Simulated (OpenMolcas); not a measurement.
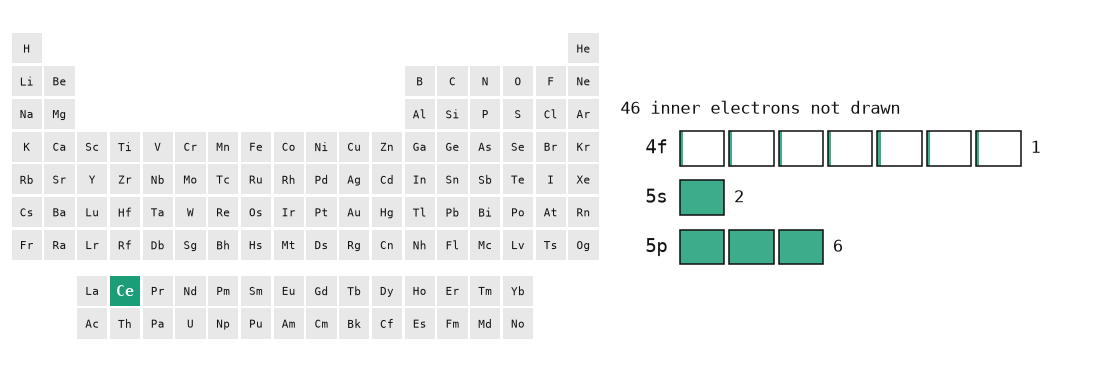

*Left, the place of cerium in the periodic table; right, the outer shells of the leading configuration of the lowest level: a box for each of the 2l + 1 orbitals, shaded by the share of the shell that is filled, with the electron count at the right.*

# Multiconfigurational calculation for Ce³⁺

Ce³⁺, among 6 point charges of −2 e at 2.77 Å, octahedron (Oh), whose field is part of the energies. Computed at this level: state-averaged SS-CASPT2, IPEA shift 0.25, imaginary shift 0.1 hartree, closed shells 5s 5p correlated, active space 1 electron in the shell 4f, basis ANO-RCC-VTZP, DKH2 scalar Hamiltonian, spin-orbit coupling by RASSI with atomic mean-field integrals (OpenMolcas).

## The input
```
&GATEWAY
Coord
1

Ce 0.0 0.0 0.0
Basis=ANO-RCC-VTZP
Group=XYZ
NoMove
AngMom=0.0 0.0 0.0
AMFI
XField
3 Angstrom 0
2.770000 0.000000 0.000000 -2.000000
0.000000 2.770000 0.000000 -2.000000
0.000000 0.000000 2.770000 -2.000000
&SEWARD
&RASSCF
FileOrb=start.orb
Symmetry=2
Spin=2
nActEl=1 0 0
Inactive=15 12
Ras2=0 7
CIRoot=7 7 1
SDav=7
CIMx=300
Iter=120 100
PrWF=0.3
OrbListing=Nothing
MaxOrb=0
>>> COPY $Project.JobIph JOB001
&RASSI
NrOfJobIphs=1 7
1 2 3 4 5 6 7
IphNames
JOB001
EJob
SpinOrbit
DIPRint=1.0
SOCoupling=1000.0
Subsets=2
Property=9
'ANGMOM' 1 'ANGMOM' 2 'ANGMOM' 3 'MLTPL  1' 1 'MLTPL  1' 2 'MLTPL  1' 3
'AMFI' 1 'AMFI' 2 'AMFI' 3
SOProperty=3
'ANGMOM' 1 'ANGMOM' 2 'ANGMOM' 3
>>> COPY JOB001 $Project.JobIph
&CASPT2
Multistate=7 1 2 3 4 5 6 7
NoMult
Frozen=14 9
IPEA=0.25
Imaginary=0.1
MaxIter=60
WThr=0.0 0.3 0.05
PrWF=0.5
NoMix
```

The file start.orb holds starting orbitals from an earlier step. A driver script formed the levels outside the program, from RASSI's spin-orbit matrix and the CASPT2 energies (for multi-state variants, the effective Hamiltonian), averaged over the components of each term or state. The log and the time are those of the CASPT2 step.

Command:
```bash
OMP_NUM_THREADS=1 MOLCAS_MEM=2252 MOLCAS_PROJECT=a pymolcas a.inp > a.log  # once for each step of the input, in one work folder
```

## The program's output (extracts)
```
--- CASPT2 ---
Orbital specifications:
      -----------------------

      Symmetry species                           1   2
                                                ag  au
      Frozen orbitals                           14   9
      Inactive orbitals                          1   3
      Active orbitals                            0   7
      Secondary orbitals                        36  34
      Deleted orbitals                           0   0
      Number of basis functions                 51  53
Type of calculation                        SS-CASPT2
      Fock operator                              state-specific
      IPEA shift                                 0.25
      Real shift                                 0.00
      Imaginary shift                            0.10
      The input orbitals will be transformed to quasi-canonical
Reference energy:       -8858.9307636579
      E2 (Non-variational):      -0.2118937900
      Shift correction:          -0.0001735981
      E2 (Variational):          -0.2120673881
      Total energy:           -8859.1428310460
      Residual norm:              0.0000005834
      Reference weight:           0.94634
      Contributions to the CASPT2 correlation energy
      Active & Virtual Only:          0.0000000000
      One Inactive Excited:          -0.0343086974
      Two Inactive Excited:          -0.1775850926
Reference energy:       -8858.9289698119
      E2 (Non-variational):      -0.2126530591
      Shift correction:          -0.0001777308
      E2 (Variational):          -0.2128307898
      Total energy:           -8859.1418006018
      Residual norm:              0.0000007401
      Reference weight:           0.94580
      Contributions to the CASPT2 correlation energy
      Active & Virtual Only:          0.0000000000
      One Inactive Excited:          -0.0350434306
      Two Inactive Excited:          -0.1776096285
::    CASPT2 Root  1     Total energy:  -8859.14283105
::    CASPT2 Root  2     Total energy:  -8859.14180060
::    CASPT2 Root  3     Total energy:  -8859.14177223
::    CASPT2 Root  4     Total energy:  -8859.14180292
::    CASPT2 Root  5     Total energy:  -8859.13885166
::    CASPT2 Root  6     Total energy:  -8859.13962726
::    CASPT2 Root  7     Total energy:  -8859.13962729
```

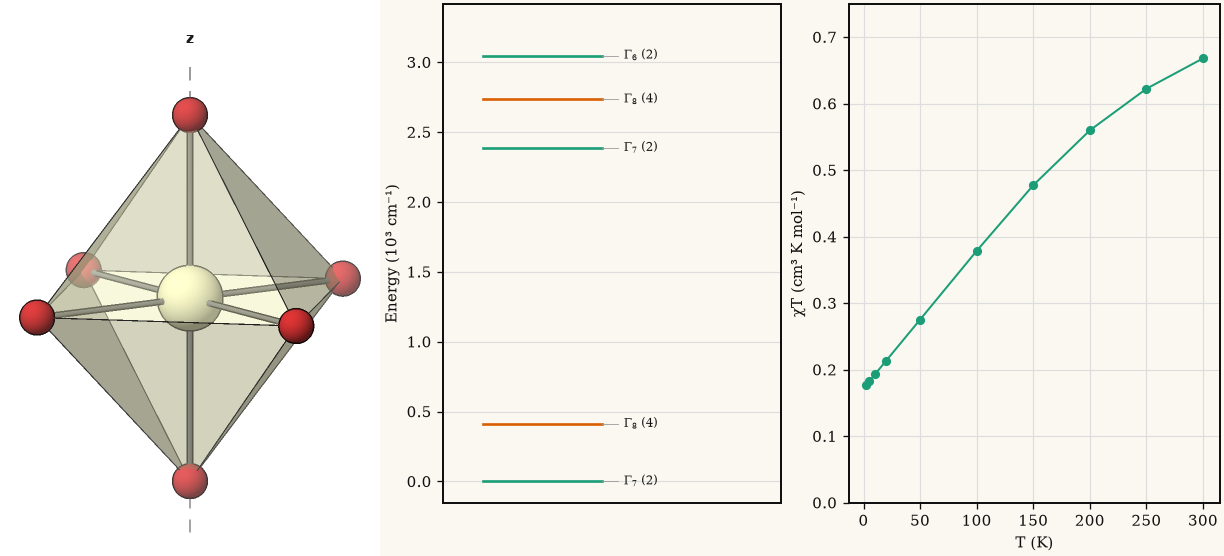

*Ce³⁺ (4f) among 6 point charges of −2 e at 2.77 Å, arranged as: octahedron (Oh), with its levels and susceptibility. Labels give the representation in O, Td, D4 or D3 as the site allows (double group for half-integer spin) where it could be assigned and, in brackets, the degeneracy; spin-free states, where drawn, share the zero of the spin-orbit levels. Powder susceptibility by Van Vleck's formula.*

The ground level is Γ₇, a Kramers doublet, 100 % from states of spin multiplicity 2, effective J = 2.50, with |mJ| = 3/2 the largest share (83 %). Its principal g values are 1.35, 1.35 and 1.35, isotropic. The next level lies at 411 cm⁻¹ (Γ₈). The lowest J multiplet spreads over 411 cm⁻¹. χT is 0.176 cm³ K mol⁻¹ at 2 K and 0.668 at 300 K, an effective moment of 2.31 μB.

## Summary

- outcome: converged
- energy of the lowest spin-free term: −8859.14283 hartree
- energy of the lowest spin-orbit level: −8859.14853 hartree
- CASPT2 correlation energy: −0.2121 hartree
- largest spread among components of a term: 170.2 cm⁻¹
- lowest reference weight: 0.946
- hardware: 1 thread of Arm Neoverse V2, 24 GiB of memory available, shared host
- wall time: 2.7 s

## Notes

The components of ²T1, which symmetry makes degenerate, are split by 170 cm⁻¹ in CASPT2. This is an artefact; the levels of such states rest on averages and are uncertain by about as much. Limits: point charges have no covalency.
